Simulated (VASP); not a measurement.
# Electron bands of SrBr₂, by element

A single layer of SrBr₂ with a rectangular cell, 3.1 Å from its lowest to its highest nuclei, with a = 4.300 Å and b = 9.200 Å in the plane. Calculated in VASP with the r²SCAN functional (a plane-wave cutoff of 300 eV and 6 × 3 × 1 k-points). The size of the dots shows how much of each state lies on each element, as shares of the weight projected on atoms.

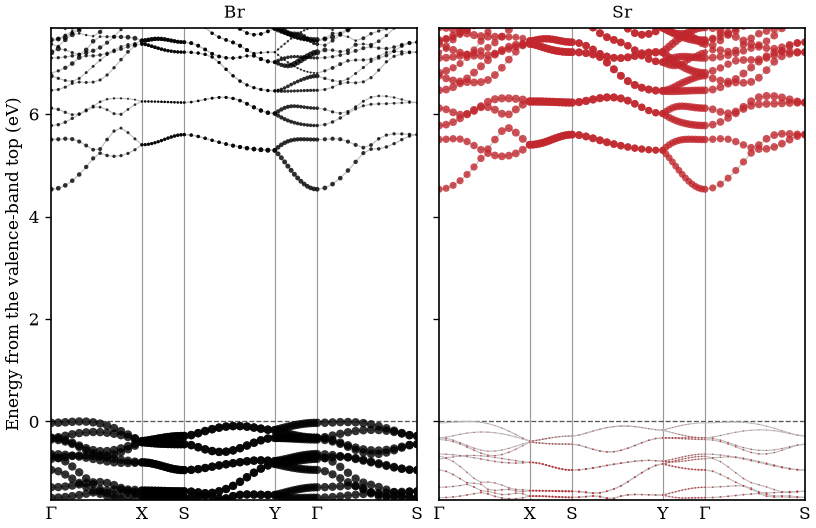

At the valence-band top, between Γ and X (about 31 % of the way from Γ), nearly all of the weight lies on Br. At the conduction-band bottom, at Γ, 69 % of the weight lies on Sr and 31 % on Br. On the lines shown, the highest filled state is between Γ and X (about 31 % of the way from Γ), the lowest empty one at Γ. The gap between them is 4.53 eV and indirect; the smallest vertical gap is 4.56 eV, at Γ. Another maximum, between Γ and S (about 31 % of the way from Γ), lies only 11 meV lower. Spin–orbit coupling isn't included.

Measured cost: 5.5 min on 2 MPI ranks of Intel Xeon 6975P-C (Granite Rapids), shared host (VASP, SCF, bands and DOS, r2SCAN, SrBr2, 6 atoms, k-mesh 6×3×1, cutoff 300 eV).
